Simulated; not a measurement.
**MgGeH (quartet): correlated methods under varied settings at distance Mg2–H3 = 1.352 Å**

What do other methods and options give for MgGeH (quartet) at this geometry, and how long do they take?

Program: an electronic-structure code, Gaussian basis. Level of theory: the settings change from run to run. These are calculated values, not measurements.

18 further runs of the same task are left out: 15 that didn't finish, 3 set aside as unsound or not needed.

## Step 1: What is computed

The geometry derives from a PBE0/def2-TZVP stationary point (not a proven minimum). One bond is set to the value named and the two fragments are kept rigid. No spin-orbit coupling is included. The filled d shell of Ge may be among the frozen orbitals whatever the setting's name suggests; the logs give the count.

3 atoms, charge 0, spin multiplicity 4.

Atoms are counted from 1 here; the program's logs count them from 0.

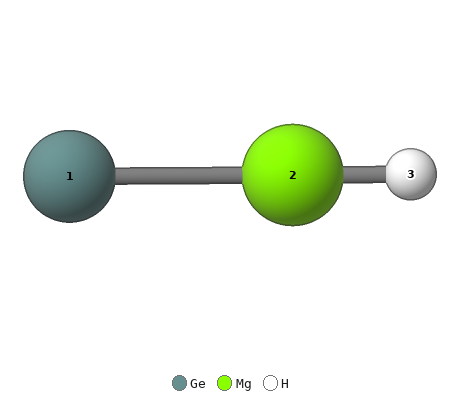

The geometry (germanium teal, magnesium green, hydrogen white); atoms are numbered from 1 in the order of the file.

As a file:

```tsv
atom	x (Å)	y (Å)	z (Å)
Ge1	0.0000	0.0000	2.1524
Mg2	0.0000	0.0000	-0.4002
H3	0.0000	0.0000	-1.7522
```

## Step 2: CCSDT/6-31G*

Input file in.yaml:

```yaml
crystal:
  periodic: [false, false, false]
  atoms:
    - {symbol: Ge, position_ang: [0.000000, 0.000000, 2.152412]}
    - {symbol: Mg, position_ang: [0.000000, 0.000000, -0.400206]}
    - {symbol: H, position_ang: [0.000000, 0.000000, -1.752206]}
basis:
  gaussian: {orbitals: "6-31G*"}
magnetization: {spin_polarized: false, initial_magnetization: 3}
hamiltonian: {xc: {name: B3LYP}}
correlation: {method: ccsdt, electrons: outside_noble_gas}
accuracy: high
```

Launch:

```
dft run in.yaml --threads 1 --pin off --events-out ev --progress --plain --max-ram 2393MiB
```

Standard output, shortened:

```text
Functional definition: B3LYP
  name "B3LYP"
  cite "Stephens, Devlin, Chabalowski & Frisch, J. Phys. Chem. 98, 11623 (1994) doi:10.1021/j100096a001"
  cite "Becke, Phys. Rev. A 38, 3098 (1988) doi:10.1103/PhysRevA.38.3098"
  cite "Lee, Yang & Parr, Phys. Rev. B 37, 785 (1988) doi:10.1103/PhysRevB.37.785"
  cite "Vosko, Wilk & Nusair, Can. J. Phys. 58, 1200 (1980) doi:10.1139/p80-159"
[...]
898 factors; integrals over basis functions are off by at most 4.5e-9 eV
[...]
mean field -61969.74987717 eV, -2277.3463033810 hartree, gradient 1.0e-8 eV, S^2 3.750000; 0 other end points of the search recorded, 0 dependent functions left out
[...]
19 core orbitals not correlated: weight in the atoms' cores, before any rotation towards them, 1.000 or more for the frozen orbitals, at most 0.000 for the correlated occupied ones
reference -61910.41894402 eV, -2275.1659318034 hartree; 5, 2 occupied and 32, 35 virtual orbitals, 898 factors
second order -2.10020720 eV of doubles, -0.16340708 eV of singles
cycle   1  -2.66622268 eV  change   -4.0e-1 eV  update   6.0e-2
[...]
cycle  24  -2.89102381 eV  change   4.2e-10 eV  update  5.9e-10
Total energy: -61913.30996783 eV, -2275.2721749688 hartree
```

Wall time 16 s (1 thread of Arm Neoverse V1, shared host).

From the report: correlation -2.8910 eV; T1 0.027; largest double amplitude 0.04. The orbitals are Kohn-Sham ones, so correlation energy and T1 don't compare with those on Hartree-Fock orbitals.

## Step 3: HF/6-31G

Edit in.yaml of step 2 so:

```diff
@@ -7,6 +7,5 @@
 basis:
-  gaussian: {orbitals: "6-31G*"}
+  gaussian: {orbitals: 6-31G}
 magnetization: {spin_polarized: false, initial_magnetization: 3}
-hamiltonian: {xc: {name: B3LYP}}
-correlation: {method: ccsdt, electrons: outside_noble_gas}
-accuracy: high
+hamiltonian: {xc: hf}
+output: {orbitals: {seedname: orbitals}}
```

The command is unchanged.

Standard output:

```text
Functional definition: HF
  name "HF"
  cite "Fock, Z. Phys. 61, 126 (1930) doi:10.1007/BF01340294"
  parent pbe
  exchange = exact_x
  correlation = 0
414 factors; integrals over basis functions are off by at most 3.3e-4 eV
mean field evaluation 1: about -61908.4171 eV, gradient 6.5e0 eV
mean field evaluation 2: about -61908.4745 eV, gradient 6.6e0 eV
mean field evaluation 4: about -61909.3630 eV, gradient 9.7e-1 eV
mean field evaluation 8: about -61909.3898 eV, gradient 2.1e-1 eV
mean field -61909.39211392 eV, -2275.1281964934 hartree, gradient 2.8e-5 eV, S^2 3.750000; 0 other end points of the search recorded, 0 dependent functions left out
reference -61909.39211392 eV, -2275.1281964934 hartree; 24, 21 occupied and 20, 23 virtual orbitals, 414 factors
Total energy: -61909.39211392 eV, -2275.1281964934 hartree
```

It took 0.57 s on 1 thread of Arm Neoverse V1, shared host.

## Step 4: MP2 on UHF/6-31G

Edit in.yaml of step 3 so:

```diff
@@ -8,4 +8,3 @@
   gaussian: {orbitals: 6-31G}
-magnetization: {spin_polarized: false, initial_magnetization: 3}
-hamiltonian: {xc: hf}
-output: {orbitals: {seedname: orbitals}}
+magnetization: {spin_polarized: true, initial_magnetization: 3}
+correlation: {method: mp2, electrons: outside_noble_gas}
```

Launched as before.

Standard output:

```text
Functional definition: HF
  name "HF"
  cite "Fock, Z. Phys. 61, 126 (1930) doi:10.1007/BF01340294"
  parent pbe
  exchange = exact_x
  correlation = 0
414 factors; integrals over basis functions are off by at most 3.3e-4 eV
mean field evaluation 1: about -61908.5096 eV, gradient 6.2e0 eV
mean field evaluation 2: about -61908.5692 eV, gradient 6.3e0 eV
mean field evaluation 4: about -61909.3714 eV, gradient 1.3e0 eV
mean field evaluation 8: about -61909.4239 eV, gradient 1.2e-1 eV
mean field -61909.42446586 eV, -2275.1293854052 hartree, gradient 1.8e-6 eV, S^2 3.754454; 0 other end points of the search recorded, 0 dependent functions left out
19 core orbitals not correlated: weight in the atoms' cores, before any rotation towards them, 0.999 or more for the frozen orbitals, at most 0.000 for the correlated occupied ones
reference -61909.42446586 eV, -2275.1293854052 hartree; 5, 2 occupied and 20, 23 virtual orbitals, 414 factors
second order -0.97677924 eV of doubles, -0.00000000 eV of singles
Total energy: -61910.40124510 eV, -2275.1652813802 hartree
```

Run time: 0.6 s. Hardware: 1 thread of Arm Neoverse V1, shared host.

From the report: ⟨S²⟩ of the determinant 3.754 (pure quartet: 3.75).

## Step 5: The runs in one table

Where basis and cores are those of an earlier FCI/6-31G run (-61910.8410 eV), and the state is the same kind, the miss against it is given.

```tsv
level	correlated	functions	energy (eV)	from FCI (meV)	time
CCSDT/6-31G* (on B3LYP orbitals)	outside noble gas	56	-61913.3100		16 s
HF/6-31G		44	-61909.3921	1448.9	0.57 s
MP2 on UHF/6-31G	outside noble gas	44	-61910.4012	439.8	0.6 s
```

## Step 6: Summary of results

| quantity | value |
| --- | --- |
| runs | 3 |
| quickest | HF/6-31G, 0.57 s |
| slowest | CCSDT/6-31G* (on B3LYP orbitals), 16 s |

What this shows: Total energies in different bases, with other cores or another treatment of relativity can't be set against each other. CCSDT/6-31G* (on B3LYP orbitals) took 27 times as long as HF/6-31G; the jobs differ in more than the method. Hartree-Fock, CASSCF and CASCI lack dynamic correlation by design.
